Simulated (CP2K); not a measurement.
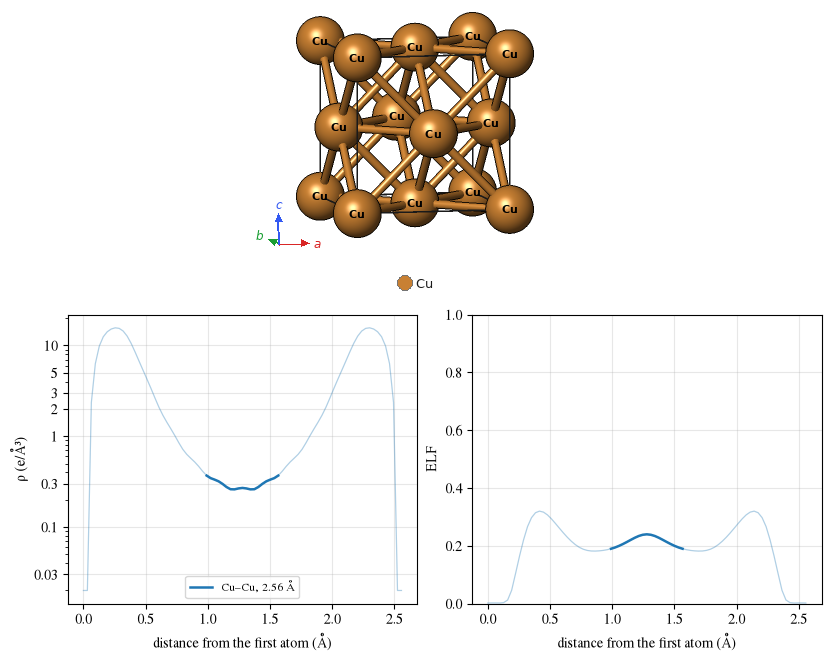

Cu. Valence pseudo-density and electron localisation function along straight lines between neighbouring atoms. Thin, pale parts lie inside the atomic spheres. The structure is drawn too.

Space group Fm-3m; computed pressure about −5 GPa in this cell.

All numbers below come from Kohn-Sham DFT of a periodic cell, PBEsol, GTH-PBE with UZH-TZVP basis in CP2K.

In a pseudopotential calculation such maps are meaningful between the atoms, not at the nuclei.

```
CELL_PARAMETERS angstrom
2.55619 1.47582 -2.08712
0.00000 2.95164 2.08712
2.55619 -1.47582 2.08712
ATOMIC_POSITIONS crystal
Cu 0.00000 0.00000 0.00000
Cu 0.00000 0.50000 0.50000
Cu 0.50000 0.50000 0.00000
Cu 0.50000 0.00000 0.50000
```

Q: What can be read from the curves?

A: Cu–Cu (2.56 Å): ρ is about 0.27 e/Å³ halfway; the ELF is about 0.25 at the midpoint (no localised pair shows between them).

Cost: the PBEsol single point behind this needed 4.2 min of wall time on one thread of Arm Neoverse V2. The command was `OMP_NUM_THREADS=1 cp2k.psmp -i cu_scf.inp -o cu_scf.out`. The host was shared with other jobs.
